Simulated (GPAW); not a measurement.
System: NbW, space group Cmmm (No. 65).

Input file:
```
from ase import Atoms
from ase.eos import EquationOfState
from ase.io import Trajectory
from ase.units import GPa
from gpaw import GPAW, PW

atoms = Atoms(['W', 'Nb'],
              cell=[[1.61742925, -2.2736268592, 0.0],
                    [1.61742925, 2.2736268592, 0.0],
                    [0.0, 0.0, 4.5984946638]],
              scaled_positions=[[0.5, 0.5, 0.5],
                                [0.0, 0.0, 0.0]],
              pbc=True)

traj = Trajectory('eos.traj', 'w')
volumes, energies = [], []
for x in [0.94, 0.96, 0.98, 1.0, 1.02, 1.04, 1.06]:
    a = atoms.copy()
    a.set_cell(atoms.cell * x**(1 / 3), scale_atoms=True)
    calc = GPAW(mode=PW(600),
                xc='LDA',
                kpts={'size': (8, 8, 5), 'gamma': True},
                occupations={'name': 'fermi-dirac', 'width': 0.05},
                nbands=26,
                convergence={'density': 1e-05, 'energy': 1e-05},
                maxiter=150,
                txt=f'eos-{x:.2f}.txt')
    a.calc = calc
    energies.append(a.get_potential_energy(force_consistent=True))
    volumes.append(a.get_volume())
    p = -a.get_stress()[:3].mean() / GPa
    calc.write(f'eos-{x:.2f}.gpw')
    traj.write(a)
    print(f'{x:.2f} {volumes[-1]:10.4f} A^3 {energies[-1]:14.6f} eV {p:9.3f} GPa', flush=True)

v0, e0, B = EquationOfState(volumes, energies, eos='birchmurnaghan').fit()
print(f'V0 = {v0:.4f} A^3, E0 = {e0:.6f} eV, B0 = {B / GPa:.2f} GPa')
```

Launched with:
```bash
OMP_NUM_THREADS=1 python run.py
```

Calculation (GPAW 26.7.0): PAW DFT in plane waves, on a grid or in atomic orbitals, no spin polarisation; energies at scaled volumes of the given cell, shape and fractions fixed, counted from the fit's minimum, third-order Birch-Murnaghan fit. Level: LDA.

- k mesh: 8×8×5
- occupations: Fermi–Dirac
- smearing width: 0.05 eV
- potentials: GPAW PAW data sets (gpaw data 1.2.1)
- wave cutoff: 600 eV
- program settings: basis pw

Predict the energy and pressure against volume. The volume takes the values 15.90, 16.23, 16.57, 16.91, 17.25, 17.59, 17.93 Å³/atom.

A third-order Birch–Murnaghan fit gives V0 = 16.08 Å³/atom, B0 = 260 GPa and B′ = 4.0. The energy is 2 meV/atom at volume 15.90 Å³/atom and 144 meV/atom at 17.93 Å³/atom; the lowest computed point is at volume 16.23 Å³/atom (1 meV/atom). The pressure falls from 3.02 GPa at volume 15.90 Å³/atom to −22.85 GPa at 17.93 Å³/atom, and changes sign near 16.08 Å³/atom.

```json
{"volume (Å³/atom)": "15.90", "energy (meV/atom)": "2", "pressure (GPa)": "3.02"}
{"volume (Å³/atom)": "16.23", "energy (meV/atom)": "1", "pressure (GPa)": "-2.47"}
{"volume (Å³/atom)": "16.57", "energy (meV/atom)": "12", "pressure (GPa)": "-7.43"}
{"volume (Å³/atom)": "16.91", "energy (meV/atom)": "32", "pressure (GPa)": "-11.91"}
{"volume (Å³/atom)": "17.25", "energy (meV/atom)": "61", "pressure (GPa)": "-15.95"}
{"volume (Å³/atom)": "17.59", "energy (meV/atom)": "99", "pressure (GPa)": "-19.59"}
{"volume (Å³/atom)": "17.93", "energy (meV/atom)": "144", "pressure (GPa)": "-22.85"}
```

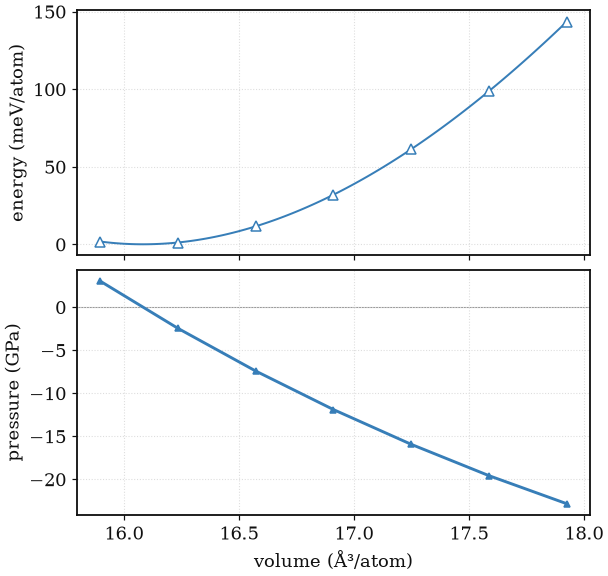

Caveats: shape and atomic fractions are frozen while scaling, which makes layered, chain and framework solids too stiff.

Run time: the LDA equation of state behind this (2 atoms in its input) took 3 min on one thread of Arm Neoverse V2. The host was shared, so the time is rough.
